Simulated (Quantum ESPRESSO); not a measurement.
**Band-structure run of SrO (part 1 of 2)**

System: SrO (Fm-3m, 2 atoms in the cell).
Method: Kohn-Sham DFT of a periodic cell, PBEsol with D3, spin-orbit coupling, PseudoDojo 0.4 FR PBEsol stringent, no spin polarisation (Quantum ESPRESSO 7.5).

The structure derives from an entry of the Crystallography Open Database.

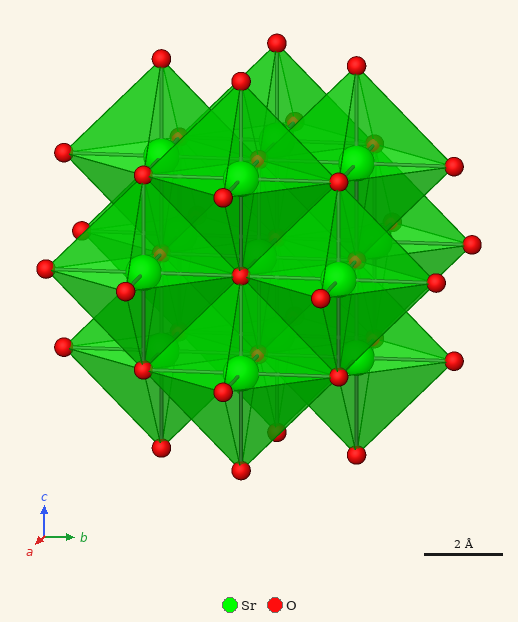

Figure 1. The structure as given in the input (polyhedral view of the cell 4 times as large as that of the calculation, set on its symmetry axes, seen slightly off an axis; polyhedra are completed across the faces of the cell).

## Input file
```
&CONTROL
  calculation = 'scf'
  prefix = 'pwscf'
  outdir = './tmp'
  pseudo_dir = './pseudo'
  tprnfor = .true.
  tstress = .true.
  disk_io = 'low'
/
&SYSTEM
  ibrav = 0
  nat = 2
  ntyp = 2
  ecutwfc = 92
  nbnd = 28
  occupations = 'smearing'
  smearing = 'fd'
  degauss = 0.00734986
  noncolin = .true.
  lspinorb = .true.
  vdw_corr = 'grimme-d3'
  dftd3_version = 3
/
&ELECTRONS
  conv_thr = 4d-10
  electron_maxstep = 120
  mixing_beta = 0.9
/
ATOMIC_SPECIES
Sr    87.6200 Sr.upf
O     15.9990 O.upf
CELL_PARAMETERS angstrom
   0.0000000000    2.5663000000    2.5663000000
   2.5663000000    0.0000000000    2.5663000000
   2.5663000000    2.5663000000    0.0000000000
ATOMIC_POSITIONS crystal
Sr     0.5000000000    0.5000000000    0.5000000000
O      0.0000000000    0.0000000000    0.0000000000
K_POINTS automatic
9 9 9 0 0 0
```

## File bands.in
```
&CONTROL
  calculation = 'bands'
  prefix = 'pwscf'
  outdir = './tmp'
  pseudo_dir = './pseudo'
  disk_io = 'low'
  verbosity = 'high'
/
&SYSTEM
  ibrav = 0
  nat = 2
  ntyp = 2
  ecutwfc = 92
  nbnd = 28
  occupations = 'smearing'
  smearing = 'fd'
  degauss = 0.00734986
  noncolin = .true.
  lspinorb = .true.
  vdw_corr = 'grimme-d3'
  dftd3_version = 3
/
&ELECTRONS
  conv_thr = 1d-08
  electron_maxstep = 120
  mixing_beta = 0.9
  diago_full_acc = .true.
/
ATOMIC_SPECIES
Sr    87.6200 Sr.upf
O     15.9990 O.upf
CELL_PARAMETERS angstrom
   0.0000000000    2.5663000000    2.5663000000
   2.5663000000    0.0000000000    2.5663000000
   2.5663000000    2.5663000000    0.0000000000
ATOMIC_POSITIONS crystal
Sr     0.5000000000    0.5000000000    0.5000000000
O      0.0000000000    0.0000000000    0.0000000000
K_POINTS crystal
60
 0.0000000000  0.0000000000  0.0000000000 1
 0.0625000000  0.0000000000  0.0625000000 1
 0.1250000000  0.0000000000  0.1250000000 1
 0.1875000000  0.0000000000  0.1875000000 1
 0.2500000000  0.0000000000  0.2500000000 1
 0.3125000000  0.0000000000  0.3125000000 1
 0.3750000000  0.0000000000  0.3750000000 1
 0.4375000000  0.0000000000  0.4375000000 1
 0.5000000000  0.0000000000  0.5000000000 1
 0.5000000000  0.0625000000  0.5625000000 1
 0.5000000000  0.1250000000  0.6250000000 1
 0.5000000000  0.1875000000  0.6875000000 1
 0.5000000000  0.2500000000  0.7500000000 1
 0.4375000000  0.3125000000  0.7500000000 1
 0.3750000000  0.3750000000  0.7500000000 1
 0.3375000000  0.3375000000  0.6750000000 1
 0.3000000000  0.3000000000  0.6000000000 1
 0.2625000000  0.2625000000  0.5250000000 1
 0.2250000000  0.2250000000  0.4500000000 1
 0.1875000000  0.1875000000  0.3750000000 1
 0.1500000000  0.1500000000  0.3000000000 1
 0.1125000000  0.1125000000  0.2250000000 1
 0.0750000000  0.0750000000  0.1500000000 1
 0.0375000000  0.0375000000  0.0750000000 1
 0.0000000000  0.0000000000  0.0000000000 1
 0.0625000000  0.0625000000  0.0625000000 1
 0.1250000000  0.1250000000  0.1250000000 1
 0.1875000000  0.1875000000  0.1875000000 1
 0.2500000000  0.2500000000  0.2500000000 1
 0.3125000000  0.3125000000  0.3125000000 1
 0.3750000000  0.3750000000  0.3750000000 1
 0.4375000000  0.4375000000  0.4375000000 1
 0.5000000000  0.5000000000  0.5000000000 1
 0.5250000000  0.4500000000  0.5250000000 1
 0.5500000000  0.4000000000  0.5500000000 1
 0.5750000000  0.3500000000  0.5750000000 1
 0.6000000000  0.3000000000  0.6000000000 1
 0.6250000000  0.2500000000  0.6250000000 1
 0.5833333333  0.2500000000  0.6666666667 1
 0.5416666667  0.2500000000  0.7083333333 1
 0.5000000000  0.2500000000  0.7500000000 1
 0.5000000000  0.2857142857  0.7142857143 1
 0.5000000000  0.3214285714  0.6785714286 1
 0.5000000000  0.3571428571  0.6428571429 1
 0.5000000000  0.3928571429  0.6071428571 1
 0.5000000000  0.4285714286  0.5714285714 1
 0.5000000000  0.4642857143  0.5357142857 1
 0.5000000000  0.5000000000  0.5000000000 1
 0.4821428571  0.4821428571  0.5357142857 1
 0.4642857143  0.4642857143  0.5714285714 1
 0.4464285714  0.4464285714  0.6071428571 1
 0.4285714286  0.4285714286  0.6428571429 1
 0.4107142857  0.4107142857  0.6785714286 1
 0.3928571429  0.3928571429  0.7142857143 1
 0.3750000000  0.3750000000  0.7500000000 1
 0.6250000000  0.2500000000  0.6250000000 1
 0.5937500000  0.1875000000  0.5937500000 1
 0.5625000000  0.1250000000  0.5625000000 1
 0.5312500000  0.0625000000  0.5312500000 1
 0.5000000000  0.0000000000  0.5000000000 1
```

Machine: 1 thread of Arm Neoverse V1, 24 GiB of memory available, shared host.

Run as:
```bash
OMP_NUM_THREADS=1 pw.x -in pw.in > pw.out
OMP_NUM_THREADS=1 pw.x -in bands.in > bands.out
```

## Output
```
This program is part of the open-source Quantum ESPRESSO suite
     for quantum simulation of materials; please cite
         "P. Giannozzi et al., J. Phys.:Condens. Matter 21 395502 (2009);
         "P. Giannozzi et al., J. Phys.:Condens. Matter 29 465901 (2017);
         "P. Giannozzi et al., J. Chem. Phys. 152 154105 (2020);
          URL
     in publications or presentations arising from this work. More details at

     Message from routine setup:
     using ibrav=0 with symmetry is DISCOURAGED, use correct ibrav instead

     G-vector sticks info
     --------------------
     sticks:   dense  smooth     PW     G-vecs:    dense   smooth      PW
     Sum        1189    1189    349                27317    27317    4285

     Using Slab Decomposition

     bravais-lattice index     =            0
     lattice parameter (alat)  =       6.8584  a.u.
     unit-cell volume          =     228.1124 (a.u.)^3
     number of atoms/cell      =            2
     number of atomic types    =            2
     number of electrons       =        16.00
     number of Kohn-Sham states=           28
     kinetic-energy cutoff     =      92.0000  Ry
     charge density cutoff     =     368.0000  Ry
     scf convergence threshold =      4.0E-10
     mixing beta               =       0.9000
     number of iterations used =            8  plain     mixing
     Exchange-correlation= PBESOL
                           (   1   4  10   8   0   0   0)
     Non magnetic calculation with spin-orbit

     celldm(1)=   6.858376  celldm(2)=   0.000000  celldm(3)=   0.000000
     celldm(4)=   0.000000  celldm(5)=   0.000000  celldm(6)=   0.000000

     crystal axes: (cart. coord. in units of alat)
               a(1) = (   0.000000   0.707107   0.707107 )
               a(2) = (   0.707107   0.000000   0.707107 )
               a(3) = (   0.707107   0.707107   0.000000 )

     reciprocal axes: (cart. coord. in units 2 pi/alat)
               b(1) = ( -0.707107  0.707107  0.707107 )
               b(2) = (  0.707107 -0.707107  0.707107 )
               b(3) = (  0.707107  0.707107 -0.707107 )

     PseudoPot. # 1 for Sr read from file:
     Sr.upf
     Pseudo is Norm-conserving + core correction, Zval = 10.0
     Generated using ONCVPSP code by D. R. Hamann
     Using radial grid of 1834 points, 10 beta functions with:
                l(1) =   0
                l(2) =   0
                l(3) =   1
                l(4) =   1
                l(5) =   1
                l(6) =   1
                l(7) =   2
                l(8) =   2
                l(9) =   2
               l(10) =   2

     PseudoPot. # 2 for O  read from file:
     O.upf
     Pseudo is Norm-conserving + core correction, Zval =  6.0
     Generated using ONCVPSP code by D. R. Hamann
     Using radial grid of  936 points,  8 beta functions with:
                l(1) =   0
                l(2) =   0
                l(3) =   1
                l(4) =   1
                l(5) =   1
                l(6) =   1
                l(7) =   2
                l(8) =   2

     atomic species   valence    mass     pseudopotential
     Sr               10.00    87.62000     Sr( 1.00)
     O                 6.00    15.99900     O ( 1.00)

     48 Sym. Ops., with inversion, found

   Cartesian axes

     site n.     atom                  positions (alat units)
         1        Sr     tau(   1) = (   0.7071068   0.7071068   0.7071068  )
         2        O      tau(   2) = (   0.0000000   0.0000000   0.0000000  )

     --------------------------------------------
     DFT-D3 Dispersion Correction (3-body terms):
     --------------------------------------------
       Reference C6 values for interpolation:

         atom   Coordination number   C6
         O          0.000            31.01
         O          0.993            25.63
         O          1.989            20.74
         Sr         0.000          6762.73
         Sr         0.980          4625.32
         Sr         1.914           983.49

       Values used:

         atom   Coordination number  R0_AB[au]  C6      C8
         Sr        18.450            4.230    983.49 221986.18
         O          5.826            2.345     20.74    418.58

         Molecular C6 ( Ry / a.u.^6 ) =      1251.89

     number of k points=    35  Fermi-Dirac smearing, width (Ry)=  0.0073
                       cart. coord. in units 2pi/alat
        k(    1) = (   0.0000000   0.0000000   0.0000000), wk =   0.0013717
        k(    2) = (   0.0785674   0.0785674  -0.0785674), wk =   0.0109739
        k(    3) = (   0.1571348   0.1571348  -0.1571348), wk =   0.0109739
        k(    4) = (   0.2357023   0.2357023  -0.2357023), wk =   0.0109739
        k(    5) = (   0.3142697   0.3142697  -0.3142697), wk =   0.0109739
        k(    6) = (   0.1571348   0.0000000  -0.0000000), wk =   0.0082305
        k(    7) = (   0.2357023   0.0785674  -0.0785674), wk =   0.0329218
        k(    8) = (   0.3142697   0.1571348  -0.1571348), wk =   0.0329218
        k(    9) = (   0.3928371   0.2357023  -0.2357023), wk =   0.0329218
        k(   10) = (  -0.2357023  -0.3928371   0.3928371), wk =   0.0329218
        k(   11) = (  -0.1571348  -0.3142697   0.3142697), wk =   0.0329218
        k(   12) = (  -0.0785674  -0.2357023   0.2357023), wk =   0.0329218
        k(   13) = (  -0.0000000  -0.1571348   0.1571348), wk =   0.0164609
        k(   14) = (   0.3142697   0.0000000  -0.0000000), wk =   0.0082305
        k(   15) = (   0.3928371   0.0785674  -0.0785674), wk =   0.0329218
        k(   16) = (   0.4714045   0.1571348  -0.1571348), wk =   0.0329218
        k(   17) = (  -0.1571348  -0.4714045   0.4714045), wk =   0.0329218
        k(   18) = (  -0.0785674  -0.3928371   0.3928371), wk =   0.0329218
        k(   19) = (  -0.0000000  -0.3142697   0.3142697), wk =   0.0164609
        k(   20) = (   0.4714045   0.0000000  -0.0000000), wk =   0.0082305
        k(   21) = (   0.5499719   0.0785674  -0.0785674), wk =   0.0329218
        k(   22) = (  -0.0785674  -0.5499719   0.5499719), wk =   0.0329218
        k(   23) = (  -0.0000000  -0.4714045   0.4714045), wk =   0.0164609
        k(   24) = (   0.6285394   0.0000000  -0.0000000), wk =   0.0082305
        k(   25) = (  -0.0000000  -0.6285394   0.6285394), wk =   0.0164609
        k(   26) = (   0.3142697   0.1571348  -0.0000000), wk =   0.0329218
        k(   27) = (   0.3928371   0.2357023  -0.0785674), wk =   0.0658436
        k(   28) = (  -0.2357023  -0.3928371   0.5499719), wk =   0.0658436
        k(   29) = (   0.4714045   0.1571348  -0.0000000), wk =   0.0329218
        k(   30) = (  -0.1571348  -0.4714045   0.6285394), wk =   0.0658436
        k(   31) = (  -0.0785674  -0.3928371   0.5499719), wk =   0.0658436
        k(   32) = (  -0.0000000  -0.3142697   0.4714045), wk =   0.0329218
        k(   33) = (  -0.0785674  -0.5499719   0.7071068), wk =   0.0329218
        k(   34) = (  -0.0000000  -0.4714045   0.6285394), wk =   0.0329218
        k(   35) = (  -0.0785674  -0.3928371   0.7071068), wk =   0.0329218

     Dense  grid:    27317 G-vectors     FFT dimensions: (  45,  45,  45)

     Initial potential from superposition of free atoms

     starting charge      15.9922, renormalised to      16.0000
     Starting wfcs are   18 randomized atomic wfcs +   10 random wfcs

     Self-consistent Calculation

     iteration #  1     ecut=    92.00 Ry     beta= 0.90
     Davidson diagonalization with overlap
     ethr =  1.00E-02,  avg # of iterations =  7.5

     total energy              =    -101.33661851 Ry
     estimated scf accuracy    <       0.56380804 Ry

     iteration #  2     ecut=    92.00 Ry     beta= 0.90
     Davidson diagonalization with overlap
     ethr =  3.52E-03,  avg # of iterations =  2.5

     total energy              =    -100.86503721 Ry
     estimated scf accuracy    <       4.33687776 Ry

     iteration #  3     ecut=    92.00 Ry     beta= 0.90
     Davidson diagonalization with overlap
     ethr =  3.52E-03,  avg # of iterations =  2.3

     total energy              =    -101.66115417 Ry
     estimated scf accuracy    <       0.02591059 Ry

     iteration #  4     ecut=    92.00 Ry     beta= 0.90
     Davidson diagonalization with overlap
     ethr =  1.62E-04,  avg # of iterations =  2.5

     total energy              =    -101.66027070 Ry
     estimated scf accuracy    <       0.00774841 Ry

     iteration #  5     ecut=    92.00 Ry     beta= 0.90
     Davidson diagonalization with overlap
     ethr =  4.84E-05,  avg # of iterations =  2.5

     total energy              =    -101.66164376 Ry
     estimated scf accuracy    <       0.00001400 Ry

     iteration #  6     ecut=    92.00 Ry     beta= 0.90
     Davidson diagonalization with overlap
     ethr =  8.75E-08,  avg # of iterations =  3.3

     total energy              =    -101.66165112 Ry
     estimated scf accuracy    <       0.00000073 Ry

     iteration #  7     ecut=    92.00 Ry     beta= 0.90
     Davidson diagonalization with overlap
     ethr =  4.54E-09,  avg # of iterations =  2.1

     total energy              =    -101.66165115 Ry
     estimated scf accuracy    <       0.00000035 Ry

     iteration #  8     ecut=    92.00 Ry     beta= 0.90
     Davidson diagonalization with overlap
     ethr =  2.19E-09,  avg # of iterations =  1.9

     total energy              =    -101.66165122 Ry
     estimated scf accuracy    <          2.1E-09 Ry

     iteration #  9     ecut=    92.00 Ry     beta= 0.90
     Davidson diagonalization with overlap
     ethr =  1.29E-11,  avg # of iterations =  2.4

     total energy              =    -101.66165122 Ry
     estimated scf accuracy    <          3.7E-09 Ry

     iteration # 10     ecut=    92.00 Ry     beta= 0.90
     Davidson diagonalization with overlap
     ethr =  1.29E-11,  avg # of iterations =  1.9

     End of self-consistent calculation

          k = 0.0000 0.0000 0.0000 (  3479 PWs)   bands (ev):

   -24.2146 -24.2146  -7.0233  -7.0233  -6.6693  -6.6693  -5.4911  -5.4911
    -5.4911  -5.4911   7.8822   7.8822   7.9454   7.9454   7.9454   7.9454
    11.8223  11.8223  14.1396  14.1396  14.1396  14.1396  14.1765  14.1765
    16.3643  16.3643  16.3643  16.3643

          k = 0.0786 0.0786-0.0786 (  3416 PWs)   bands (ev):
```

Timing: the PBEsol+D3 band structure with spin-orbit coupling behind this (2 atoms in its input) took 4.9 min on one thread of Arm Neoverse V1. The machine was shared with other jobs.
